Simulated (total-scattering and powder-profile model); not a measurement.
# Distances between atoms in MgV₂O₆: the function G(r)

MgV₂O₆ (space group C2/m, No. 12); a = 9.279 Å, b = 3.502 Å, c = 6.731 Å and β = 111.8°. G(r) = 4πr(ρ(r) − ρ₀) was simulated for X-rays from the atoms' positions and thermal motion, cut at Q = 30 Å⁻¹ as a measurement would be.

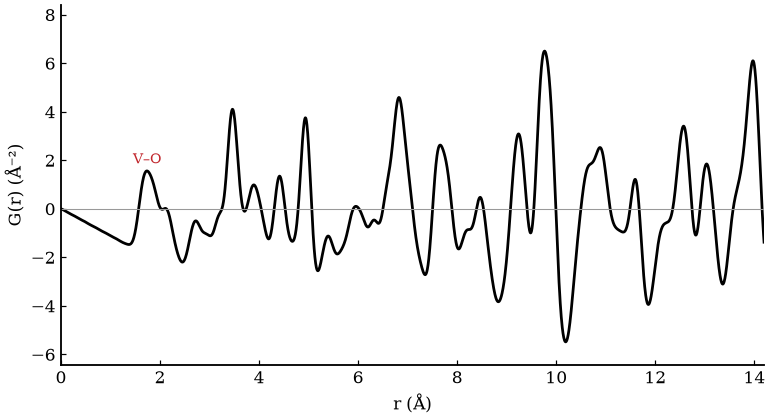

V–O pairs make the first peak, at 1.73 Å. In the structure V has two O neighbours at 1.67 Å. V–O pairs at 1.85 Å lie under the same peak or beside it. Next come Mg–O pairs at 2.02 Å and V–O pairs at 2.11 Å. With X-rays a pair counts by the product of its electrons: V–V weighs 8.3 times as much as O–O. Below the first distance there are no pairs, so G(r) falls along −4πρ₀r, here with ρ₀ = 0.089 atoms/Å³.
